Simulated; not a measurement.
## BAs (F-43m): energy less the reference against strain, fitted and tested on a withheld row

System: BAs (F-43m), 1 B and 1 As in the cell. From the study “BAs (F-43m) under uniaxial strain along [001]”.

Method: DFT LDA, scalar-relativistic, plane waves, PAW; PAW set soft_1. Settings shared by all rows: cutoff 420 eV. The PAW files were made for PBE; the program adapts parts of them to the functional of the run, but their partial waves stay those of PBE, an approximation that was not tested in this session. Only the zone centre was solved, so an instability at another wavevector cannot show here.

Stress is positive in compression; energies are extrapolated to zero smearing, and E0 is that at rest; the edges not held and the atoms are relaxed in each cell.

Computed values, one withheld:

```
strain (%)  energy less the reference (meV/atom)
        -4                                     ?
        -3                                  9.61
        -2                                  4.28
        -1                                  1.07
         0                                  0.00
         1                                  1.06
         2                                  4.26
         3                                  9.57
         4                                 16.99
```

Q: Choose a law, fit it, and give the withheld energy less the reference (strain = -4 %).

**Law.** Counted from rest, the energy starts with the square of the strain, and a cubic term holds the first anharmonic part. In symbols, E = c2 x² + c3 x³, x in %, with energy less the reference in meV/atom.

**Fit.** Least squares on 7 rows gives c2 = 1.0656 and c3 = -8.9852e-4.

```
strain (%)  computed     fit  computed − fit
        -3      9.61   9.615          -0.005
        -2      4.28   4.270           0.010
        -1      1.07   1.066           0.004
         1      1.06   1.065          -0.005
         2      4.26   4.255           0.005
         3      9.57   9.566           0.004
         4     16.99  16.992          -0.002
```

The cubic term is negative, so stretching costs less than compression of the same size.

**Prediction.** At strain = -4 % the law predicts 17.107 meV/atom. The computed value is 17.05 meV/atom, 0.057 below the prediction. The row lies beyond the fitted rows, so this is an extrapolation. The miss is 11 times the rms residual of the fit, 0.005.

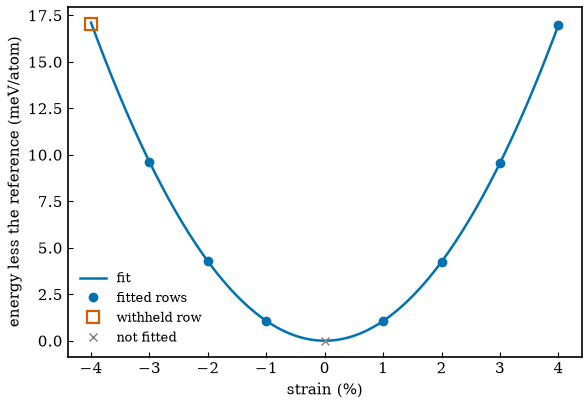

The rows, the fitted law and the withheld row.

Wall times in the study that this comes from, which may hold more runs than are used here (LDA, BAs, 2 atoms, cutoff 420 eV), all on 4 threads of Arm Neoverse V2, shared host:

| run | k-mesh | runs | wall time |
| --- | --- | --- | --- |
| cell relaxation | 10×10×10 | 1 | 2.3 s |
| cell relaxation | 12×12×12 | 9 | 2.1 to 6.2 s each |
| DFPT phonons | 12×12×12 | 9 | 18 to 62 s each |

[Logs are printed without paths, hosts, clocks, repeated set-up lines and the standing remarks that a program may print on its own settings, such as how far it seeks lower states.]

[Hosts, paths, dates, database ids (printed as entryN), source tags and the programs' standing remarks are cut or masked in the printed files.]
